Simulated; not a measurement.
# PtSe2 (1T monolayer): the gap up the ladder of methods

Aim: the gap of PtSe2 (1T monolayer) at several levels of theory on one structure, with the time that each takes.

Method: density functionals, hybrids and G0W0, plane waves, PAW.

**Experimental background.**

- Gap 1.9 ± 0.05 eV: quasiparticle gap from STS, domains aligned with graphene; scanning tunneling spectroscopy; 8.5 K; monolayer (MBE-grown monolayer on epitaxial bilayer graphene, twist angle near 0 deg) on bilayer graphene on SiC(0001) (“Angular dependence of the interlayer coupling at the interface between two dimensional materials 1T-PtSe2 and graphene”, 2023, arxiv:2311.08165).

- Gap 2 ± 0.1 eV: quasiparticle gap of the first layer from STS; scanning tunnelling spectroscopy; 77 K; monolayer (MBE-grown first layer on HOPG) on HOPG (“Precise Layer-Dependent Electronic Structure of MBE-Grown PtSe2”, 2021, arxiv:2105.03334).

- Gap 1.95 ± 0.05 eV: quasiparticle gap of 1 ML from STS, average over islands; scanning tunnelling spectroscopy; monolayer (MBE-grown monolayer islands on bilayer graphene) on bilayer graphene on SiC(0001) (“Atomic-layer controlled THz Spintronic emission from Epitaxially grown Two dimensional PtSe2/ferromagnet heterostructures”, 2023, arxiv:2305.06895).

## Step 1: Set-up

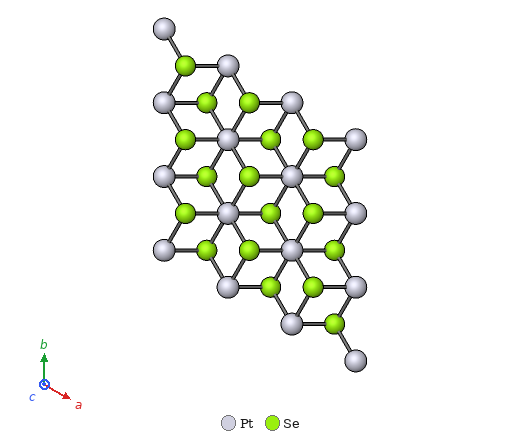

The starting structure, seen from above (platinum light grey, selenium green). 3×3×1 cells are drawn. Some periodic images of atoms are drawn too.

The cell holds 3 atoms: 1 Pt and 2 Se. Its edges and angles: a = 3.703 Å, b = 3.703 Å, c = 28.400 Å, α = 90.0°, β = 90.0°, γ = 120.0°. Vacuum lies along c.

The structure was relaxed with PBEsol. The runs that relaxed it are not among those shown. Spin-orbit coupling is left out unless a step names it. The Coulomb interaction is cut off across the vacuum.

## Step 2: PBEsol on the 6×6×1 mesh

The cheap functional maps the bands first; the places of the edges decide which points the dearer methods must see.

This step: DFT, PBEsol, plane waves, PAW; PAW set soft_1.

Input file input.yaml:

```yaml
crystal:
  lattice:
    - [3.7031659121, 0.0, 0.0]
    - [-1.851582956, 3.2070357543, 0.0]
    - [0.0, 0.0, 28.4]
  atoms:
    - { symbol: Pt, position: [0.0, 0.0, 0.5] }
    - { symbol: Se, position: [0.3333333333, 0.6666666667, 0.5454944555] }
    - { symbol: Se, position: [0.6666666667, 0.3333333333, 0.4545055445] }
  periodic: [true, true, false]
kpoints:
  mp_grid: { grid: [6, 6, 1] }
  band_path:
    path:
      - [0, 0, 0]
      - [0.5, 0, 0]
      - [0.3333333333333, 0.3333333333333, 0]
      - [0, 0, 0]
    npoints: 10
hamiltonian:
  xc: pbesol
  pseudopotentials: { kind: paw, paw: { folder: soft_1 }, xc_functional: pbe }
scf:
  occupations: { method: fermi_dirac, width: 0.02 }
  n_extra_bands: 5
output:
  eigenvalues: true
  forces: true
  stress: true
  write_density: true
  write_potential: true
  elf: true
  volumetric_format: npy
```

Started as:

```console
dft run input.yaml --threads 3 --pin off --max-ram 92160MiB --backend cuda --events-out ev --progress --plain --runs-dir out --devices 1 --max-vram 13GiB
```

Numbers of over 12 decimals in the logs are rounded to 6 here.

Log:

```text
scf.n_extra_bands = 5 over 25 filled bands (N_el = 50.0): the run solves 30 bands
GPUs: using 1 of 1 available (devices: 1).
Engine: dft, x86_64-unknown-linux-gnu
Pseudopotentials: kind: paw
Pseudopotential: Pt, paw, valence charge 18, recommended cutoff 420 eV (normal), soft_1/Pt.paw
Pseudopotential: Se, paw, valence charge 16, recommended cutoff 420 eV (normal), soft_1/Se.paw
Functional definition: PBEsol
  exchange = pbesol_x
  correlation = pbesol_c
device memory: the entry about to start is reckoned to put 4.2 GiB on a device that reports 36.9 GiB free (of which the cap on the GPU budget leaves the run 13.0 GiB)
GPU FFT provider: cuFFT
GPU libraries: cuBLAS 13.8.2, cuFFT 12.4.0, cuSOLVER 12.3.4
Crystal: 3 atoms, lattice volume = 337.284 Å³
Basis set: ecut = 420 eV, 6635 PW (Γ), exchange–correlation on 50×50×384 points (8 copies of the dense FFT grid, shifted against one another)
Bands: 30, of which v1, the nominal top of the filled ones, is band 25 counted from 1 (24 counted from 0)
Symmetry: 12 space group operations
Space group: P-3m1 (ITA 164), of the structure as read, at distance tolerance 7.0e-5 Å
k-points: 7 of 36
Non-local potential: Pt, projectors of the file, l = 0: 3, l = 1: 2, l = 2: 2, l = 3: 1
Non-local potential: Se, projectors of the file, l = 0: 2, l = 1: 2, l = 2: 3, l = 3: 1
PAW form: soft (Blöchl's): semilocal exchange-correlation on the pseudo side does not see the compensation charge
PAW frozen core: Pt, regenerated for the run's functional, and the local potential with it (the file was generated under x = pbe(κ = 0.804, μ = 0.219515), c = pbe(β = 0.066725))
PAW frozen core: Se, regenerated for the run's functional, and the local potential with it (the file was generated under x = pbe(κ = 0.804, μ = 0.219515), c = pbe(β = 0.066725))
PAW one-centre angular grid: Pt, 590 points (default); XC on 64 Gauss nodes
PAW one-centre angular grid: Se, 590 points (default); XC on 64 Gauss nodes
Initial density: superposition of atomic densities (neutral atoms: chi_scale 0, normalization atom)
Initial wavefunctions: pseudopotential atomic-orbital guess
GPU buffer pool allocated for 120000 grid points (all kernels)
GPU transforms: local potential and band sums: pruned to the plane-wave sphere, on 25×25×192
Functional: x = pbesol(κ = 0.804, μ = 0.123457), c = pbesol(β = 0.046)
SCF iter   1: F=—  HF=-23235.814423 eV  |F-HF|=—  |Δ(HF+E_count)|=         —  Δρ=3.51e-2  dr2=4.49e0  ethr=3.10e-3  ⟨swp⟩=13.1  Hψ=1288  notcnv=0
preconditioner: auto → Resta (q_TF=auto, 1.985 Å⁻¹)  ε∞=2.0  [insulator: Δε(μ)=1.869 eV  Ē_g=9.471 eV  σ=0.020 eV  W_gap=1.00  n_scr=34 (ndim 8)  ℏωp=9.5 eV  f_vac=0.778  D(μ)=0.00/eV (n_scr^D=0)  ε∞_Penn≈2.0  vacuum switching on, ρ_ref=6.5e-3 e/Å³]
SCF iter   2: F=—  HF=-23235.525124 eV  |F-HF|=—  |Δ(HF+E_count)|=   2.89e-1  Δρ=2.12e-2  dr2=3.03e0  ethr=3.10e-3  ⟨swp⟩=4.1  Hψ=592  notcnv=0  defer=7
SCF iter   3: F=—  HF=-23234.947750 eV  |F-HF|=—  |Δ(HF+E_count)|=   5.77e-1  Δρ=8.23e-3  dr2=9.40e-2  ethr=3.10e-3  ⟨swp⟩=3.0  Hψ=437  notcnv=0  defer=6
SCF iter   4: F=—  HF=-23234.921575 eV  |F-HF|=—  |Δ(HF+E_count)|=   2.62e-2  Δρ=7.32e-4  dr2=7.85e-4  ethr=1.88e-4  ⟨swp⟩=3.9  Hψ=458  notcnv=0  defer=7
SCF iter   5: F=—  HF=-23234.921451 eV  |F-HF|=—  |Δ(HF+E_count)|=   1.24e-4  Δρ=2.29e-4  dr2=1.38e-4  ethr=1.57e-6  ⟨swp⟩=3.9  Hψ=543  notcnv=0  defer=7
SCF iter   6: F=—  HF=-23234.921463 eV  |F-HF|=—  |Δ(HF+E_count)|=   1.18e-5  Δρ=7.47e-5  dr2=1.63e-5  ethr=2.77e-7  ⟨swp⟩=4.0  Hψ=506  notcnv=0  defer=7
SCF iter   7: F=—  HF=-23234.921705 eV  |F-HF|=—  |Δ(HF+E_count)|=   2.42e-4  Δρ=1.61e-5  dr2=1.01e-6  ethr=3.26e-8  ⟨swp⟩=2.9  Hψ=414  notcnv=0  defer=7
SCF iter   8: F=-23234.921706 eV  HF=-23234.921706 eV  |F-HF|=4.70e-8  |Δ(HF+E_count)|=   8.82e-7  Δρ=5.88e-6  dr2=8.03e-8  ethr=2.00e-10  ⟨swp⟩=26.7  Hψ=2467  notcnv=0
SCF 1 converged in 8 iterations: F = -23234.921706 eV  dr2 = 8.03e-8
[...]
device memory: the entry about to start is reckoned to put 3.0 GiB on a device that reports 37.7 GiB free (of which the cap on the GPU budget leaves the run 13.0 GiB)
NSCF: frozen V_eff on 31 k-points
WARN: The output density's exchange-correlation potential varies sharply where the density is thin. Do not read a vacuum level from v_tot or v_xc, or from such a field of the output density. On a cell that repeats whose density bears no net charge and no dipole along the vacuum's axis use v_es (v_loc + v_h of the components); under efield.dipole_correction with no amplitude use v_es + v_field, which holds any externa [...]
SCF converged after 8 iterations
Free energy (F): -23234.921706 eV
Harris-Foulkes:  -23234.921706 eV  (|F-HF|=4.70e-8)
Internal energy: -23234.921706 eV  (E = F + TS)
E sigma→0 (E₀):  -23234.921706 eV
Fermi energy:    -4.906048 eV
--- Per-component energies (eV) ---
  E_band       = -1853.370058
  E_kinetic    = 817.395352
  E_local      = -117399.662113  (includes V_loc(G=0)·N_el)
  E_nonlocal   = -497.857002
  E_hartree    = 58188.880228
  E_xc         = -399.680220
  E_vxc        = -450.904203  (∫ρ·V_xc dr)
  E_paw        = -13519.148257  (= ΣΔE_a)
  E_vpaw       = -700.087284  (= ΣTr[D̂ρ^β])
  E_aug_tail   = 0.000393  (compensation charges beyond the density's cutoff)
  E_ewald      = 49572.845979
  E_core_change = 2.303935  (= ΣΔE_core)
  E_smearing   = -0.000000  (= −TS)
  E_closure    = -0.000000  (closes the sum)
  Σ components = -23234.921706   (vs F -23234.921706, Δ=0.00e0)
--- Forces (eV/Å), atoms counted from 1 ---
  atom   1  Pt     0.00000000    -0.00000000     0.00000000
  atom   2  Se    -0.00000000     0.00000000     0.00666296
  atom   3  Se     0.00000000    -0.00000000    -0.00666296
  max |Σ_I F_I| component: 1.73e-18 eV/Å
--- 2D stress c σ (N/m, compression-positive) ---
        0.010643      -0.000000       0.000000
        0.000000       0.010643       0.000000
        0.000000       0.000000       0.000000
  P = ½ c Tr σ = 0.0106 N/m
--- Band table (eV; the first three rows and the last of 7) ---
  k-point 0: bands = [... 21 lower, -6.9665, -6.3555, -5.7516, -5.7516, -2.6584, -2.6584, -1.1033 (-1.1035°), -0.5077, ... 1 higher]
  k-point 1: bands = [... 21 lower, -7.7211, -5.9572, -5.8963, -5.8251, -4.0597, -3.0004, -0.2759 (-0.2773°), 0.0153, ... 1 higher]
  k-point 2: bands = [... 21 lower, -8.0814, -7.1383, -6.6317, -6.2995, -3.8926, -3.0427, -0.7549, 0.8598, ... 1 higher]
  k-point 6: bands = [... 21 lower, -8.3513, -8.0512, -6.7271, -6.7271, -3.8997, -3.8997, 0.4754, 2.5005, ... 1 higher]
  ° read free of the cell's end (the report's vacuum.weakly_bound_levels)
```

Run time: 9.5 s. Hardware: 1 × NVIDIA H100 80GB HBM3 (shared by 6 runs) with 3 threads of AMD EPYC 7R13 (Zen 3), shared host; peak memory 1 GiB; 12 s of CPU time.

In the SCF lines HF is the Harris–Foulkes energy and dr2 the Hartree energy of the density residual, in eV; the loop may stop once dr2 is under the threshold and the program's other checks hold. Hψ counts applications of the Hamiltonian.

Numbers from this step:

- filled bands: 25
- gap: 1.424 eV
- valence top at: k = (0.033, 0.033, 0.000)
- conduction bottom at: k = (0.250, 0.000, 0.000)
- least direct gap: 1.587 eV
- cell height: 28.40 Å
- thickness between outer atoms: 2.584 Å
- ionisation potential (top face): 5.748 eV
- electron affinity (top face): 4.323 eV

The gap is indirect, with the least direct gap 0.16 eV higher.

## Step 3: PBEsol+SOC on the 9×9×1 mesh

Spin-orbit coupling can split or shift the edges; a non-collinear run measures by how much.

This step: DFT, PBEsol with spin-orbit coupling, plane waves, PAW; PAW set soft_1.

input.yaml: that of step 2 with these lines changed.

```diff
@@ -11,3 +11,3 @@
 kpoints:
-  mp_grid: { grid: [6, 6, 1] }
+  mp_grid: { grid: [9, 9, 1] }
   band_path:
@@ -21,6 +21,9 @@
   xc: pbesol
-  pseudopotentials: { kind: paw, paw: { folder: soft_1 }, xc_functional: pbe }
+  pseudopotentials: { kind: paw_fr, paw: { folder: soft_1 }, xc_functional: pbe }
 scf:
-  occupations: { method: fermi_dirac, width: 0.02 }
-  n_extra_bands: 5
+  occupations: { method: fixed }
+  n_extra_bands: 10
+magnetization:
+  noncollinear: true
+  spin_orbit: true
 output:
@@ -29,5 +32 @@
   stress: true
-  write_density: true
-  write_potential: true
-  elf: true
-  volumetric_format: npy
```

Log:

```text
[...]
GPUs: using 1 of 1 available (devices: 1).
[...]
non-collinear run that drives no moment, with spin-orbit: no starting moment large enough to seed its density (crystal.atoms[].spin), no starting occupations that ask for one, no magnetisation constraint and no magnetic field, so the semilocal B_xc is pinned to zero
[...]
GPU FFT provider: cuFFT
GPU libraries: cuBLAS 13.8.2, cuFFT 12.4.0, cuSOLVER 12.3.4
Crystal: 3 atoms, lattice volume = 337.284 Å³
Basis set: ecut = 420 eV, 6635 PW (Γ), exchange–correlation on 50×50×384 points (8 copies of the dense FFT grid, shifted against one another)
Bands: 60, of which v1, the nominal top of the filled ones, is band 50 counted from 1 (49 counted from 0)
Symmetry: 12 space group operations + 12 with time reversal
[...]
k-points: 12 of 81
[...]
--- Forces (eV/Å), atoms counted from 1 ---
  atom   1  Pt     0.00000000     0.00000000     0.00000000
  atom   2  Se    -0.00000000     0.00000000     0.03845807
  atom   3  Se     0.00000000    -0.00000000    -0.03845807
  max |Σ_I F_I| component: 6.94e-18 eV/Å
--- 2D stress c σ (N/m, compression-positive) ---
        0.013077      -0.000000       0.000000
       -0.000000       0.013077       0.000000
        0.000000       0.000000       0.000000
  P = ½ c Tr σ = 0.0131 N/m
--- Band table (eV; the first three rows and the last of 12) ---
  k-point 0: bands = [... 46 lower, -5.9076, -5.9076, -5.5344, -5.5344, -2.6834, -2.6834, -2.6198, -2.6198, ... 6 higher]
  k-point 1: bands = [... 46 lower, -5.8750, -5.8750, -5.5876, -5.5876, -3.4863, -3.4863, -2.8490, -2.8490, ... 6 higher]
  k-point 2: bands = [... 46 lower, -5.9532, -5.9532, -5.7308, -5.7308, -4.3194, -4.3194, -3.0752, -3.0752, ... 6 higher]
  k-point 11: bands = [... 46 lower, -6.7682, -6.7682, -6.6131, -6.6131, -3.8852, -3.8852, -3.8747, -3.8747, ... 6 higher]
  ° read free of the cell's end (the report's vacuum.weakly_bound_levels)
[key lines of the parts left out:]
SCF converged after 8 iterations
Magnetization: |M| = 0.0000 μB,  M = (+0.0000, +0.0000, +0.0000) μB
Free energy (F): -23269.224838 eV
Fermi energy:    -5.534420 eV
```

Run time: 12 s. Hardware: 1 × NVIDIA H100 80GB HBM3 (shared by 6 runs) with 3 threads; peak memory 1.5 GiB; 25 s of CPU time.

This step gave:

```yaml
filled_bands: 50
gap: 1.215 eV
valence_top_at: Γ
conduction_bottom_at: k = (0.000, 0.222, 0.000)
least_direct_gap: 1.411 eV
cell_height: 28.40 Å
thickness_between_outer_atoms: 2.584 Å
ionisation_potential_top_face: 5.534 eV
electron_affinity_top_face: 4.319 eV
```

The gap stands −0.21 eV against PBEsol.

## Step 4: r2SCAN on the 9×9×1 mesh

The meta-GGA depends on the orbitals through the kinetic-energy density, which usually opens the gap somewhat.

This step: DFT, r2SCAN, plane waves, PAW; PAW set soft_1.

input.yaml, the sections that differ from step 3:

```yaml
kpoints:
  mp_grid: { grid: [9, 9, 1] }
  band_path:
    path:
      - [0.0, 0.0, 0.0]
      - [0.5, 0.0, 0.0]
      - [0.3333333333, 0.3333333333, 0.0]
      - [0.0333333333, 0.0333333333, 0.0]
      - [0.25, 0.0, 0.0]
      - [0.2, 0.0, 0.0]
    npoints: 1
hamiltonian:
  xc: r2scan
  pseudopotentials: { kind: paw, paw: { folder: soft_1 } }
scf:
  occupations: { method: fixed }
  n_extra_bands: 5
# crystal, output: as in step 3
# magnetization: removed
```

Log:

```text
[...]
GPUs: using 1 of 1 available (devices: 1).
[...]
GPU FFT provider: cuFFT
GPU libraries: cuBLAS 13.8.2, cuFFT 12.4.0, cuSOLVER 12.3.4
Crystal: 3 atoms, lattice volume = 337.284 Å³
Basis set: ecut = 500 eV, 8587 PW (Γ), exchange–correlation on 120×120×864 points (64 copies of the dense FFT grid, shifted against one another)
[...]
k-point 1: bands = [... 21 lower, -7.6809, -6.3527, -6.0874, -6.0209, -3.5049, -2.9094, -0.2379 (-0.2410°), 0.1108, ... 1 higher]
  k-point 2: bands = [... 21 lower, -8.2460, -6.4344, -6.2723, -6.1350, -4.3485, -3.1329, 0.3181 (0.3165°), 0.5403, ... 1 higher]
  k-point 11: bands = [... 21 lower, -8.7560, -8.3238, -7.0500, -7.0500, -3.9339, -3.9339, 0.7117, 2.9674, ... 1 higher]
  ° read free of the cell's end (the report's vacuum.weakly_bound_levels)
[key lines of the parts left out:]
SCF converged after 8 iterations
Free energy (F): -23495.838041 eV
Fermi energy:    -6.010574 eV
P = ½ c Tr σ = 0.8427 N/m
```

Run time: 7.1 s. Hardware: 1 × NVIDIA H100 80GB HBM3 (shared by 6 runs) with 3 threads; peak memory 1.5 GiB.

This step gave:

```
gap                             : 1.660 eV
valence top at                  : k = (0.033, 0.033, 0.000)
conduction bottom at            : k = (0.000, 0.222, 0.000)
least direct gap                : 1.787 eV
ionisation potential (top face) : 6.008 eV
electron affinity (top face)    : 4.349 eV
```

The gap stands +0.24 eV against PBEsol.

## Step 5: HSE06 on the 6×6×1 mesh

HSE06 mixes in a quarter of exact exchange at short range. Exchange couples all pairs of k points, which makes a full band path dear, so levels are read on the mesh and at chosen points.

This step: DFT, HSE06, plane waves, PAW; PAW set soft_1.

input.yaml: that of step 4 with these lines changed.

```diff
@@ -11,3 +11,3 @@
 kpoints:
-  mp_grid: { grid: [9, 9, 1] }
+  mp_grid: { grid: [6, 6, 1] }
   band_path:
@@ -22,3 +22,3 @@
 hamiltonian:
-  xc: r2scan
+  xc: hse06
   pseudopotentials: { kind: paw, paw: { folder: soft_1 } }
@@ -27,5 +27,4 @@
   n_extra_bands: 5
+  convergence: { dr2_threshold: 1.0e-10 }
 output:
   eigenvalues: true
-  forces: true
-  stress: true
```

Log:

```text
[...]
GPUs: using 1 of 1 available (devices: 1).
[...]
davidson cushion auto → on  (no smearing: the cushion is to keep the highest requested band from converging to the state above it; pin scf.eigensolver.cushion to override)
[...]
GPU FFT provider: cuFFT
GPU libraries: cuBLAS 13.8.2, cuFFT 12.4.0, cuSOLVER 12.3.4
Crystal: 3 atoms, lattice volume = 337.284 Å³
Basis set: ecut = 420 eV, 6635 PW (Γ)
[...]
k-point 0: bands = [... 21 lower, -7.8816, -6.7946, -6.1765, -6.1765, -2.4128, -2.4128, -0.8322, -0.3448, ... 1 higher]
  k-point 1: bands = [... 21 lower, -8.6085, -6.6137, -6.3598, -6.3492, -3.8853, -2.7428, -0.1456, 0.0701, ... 1 higher]
  k-point 2: bands = [... 21 lower, -9.0765, -7.9205, -7.3083, -6.9045, -3.7059, -2.7726, -0.2912, 1.1354, ... 1 higher]
  k-point 6: bands = [... 21 lower, -9.6742, -8.6870, -7.6436, -7.6436, -3.6625, -3.6625, 1.0663, 2.8966, ... 1 higher]
  the weakly bound empty levels are not read free of the cell's end (exact_exchange)
[key lines of the parts left out:]
Free energy (F): -23469.229209 eV
Fermi energy:    -6.176517 eV
```

Run time: 34 s. Hardware: 1 × NVIDIA H100 80GB HBM3 (shared by 6 runs) with 3 threads; peak memory 1.6 GiB.

This step gave:

```yaml
gap: 2.020 eV
valence_top_at: Γ
conduction_bottom_at: k = (0.250, 0.000, 0.000)
least_direct_gap: 2.216 eV
ionisation_potential_top_face: 6.176 eV
electron_affinity_top_face: 4.156 eV
```

The gap stands +0.60 eV against PBEsol.

## Step 6: PBE0 on the 6×6×1 mesh

PBE0 differs from HSE06 by long-range exchange, so the pair shows what that tail is worth.

This step: DFT, PBE0, plane waves, PAW; PAW set soft_1.

input.yaml: that of step 5 with these lines changed.

```diff
@@ -22,3 +22,3 @@
 hamiltonian:
-  xc: hse06
+  xc: pbe0
   pseudopotentials: { kind: paw, paw: { folder: soft_1 } }
@@ -27,3 +27,2 @@
   n_extra_bands: 5
-  convergence: { dr2_threshold: 1.0e-10 }
 output:
```

Log:

```text
[...]
GPUs: using 1 of 1 available (devices: 1).
[...]
GPU FFT provider: cuFFT
GPU libraries: cuBLAS 13.8.2, cuFFT 12.4.0, cuSOLVER 12.3.4
Crystal: 3 atoms, lattice volume = 337.284 Å³
Basis set: ecut = 420 eV, 6635 PW (Γ)
Bands: 30, of which v1, the nominal top of the filled ones, is band 25 counted from 1 (24 counted from 0)
Symmetry: 12 space group operations
[...]
k-points: 7 of 36
[...]
k-point 0: bands = [... 21 lower, -8.2877, -7.1680, -6.5106, -6.5106, -2.0643, -2.0643, -0.5525, -0.1313, ... 1 higher]
  k-point 1: bands = [... 21 lower, -9.0130, -6.9771, -6.7006, -6.6903, -3.5725, -2.3958, 0.0978, 0.2740, ... 1 higher]
  k-point 2: bands = [... 21 lower, -9.4874, -8.3026, -7.6713, -7.2607, -3.3735, -2.4166, 0.0648, 1.3947, ... 1 higher]
  k-point 6: bands = [... 21 lower, -10.0959, -9.0568, -8.0312, -8.0312, -3.3130, -3.3130, 1.4452, 3.2536, ... 1 higher]
  the weakly bound empty levels are not read free of the cell's end (exact_exchange)
[key lines of the parts left out:]
Free energy (F): -23466.292682 eV
Fermi energy:    -6.510605 eV
```

Elapsed: 31 s, on 1 × NVIDIA H100 80GB HBM3 (shared by 6 runs) with 3 threads; peak memory 1.6 GiB; 33 s of CPU time.

Numbers from this step:

- gap: 2.644 eV
- valence top at: Γ
- conduction bottom at: k = (0.250, 0.000, 0.000)
- least direct gap: 2.843 eV
- ionisation potential (top face): 6.511 eV
- electron affinity (top face): 3.866 eV

The gap stands +1.22 eV against PBEsol.

(Part 1 of 2 ends here.)

[Paths, hosts, dates, memory and timing lines, banners, echoed tables and standing remarks are left out of the program output.]

[Logs are printed without paths, hosts, clocks, repeated set-up lines and the standing remarks that a program may print on its own settings, such as how far it seeks lower states.]

[Runs of the session that timed out or met a known fault of the program may be left out.]

[Cells called generated may have been cut or substituted from an entry of the Crystallography Open Database or the Materials Project.]

[Hosts, paths, dates, database ids (printed as entryN), source tags and the programs' standing remarks are cut or masked in the printed files.]
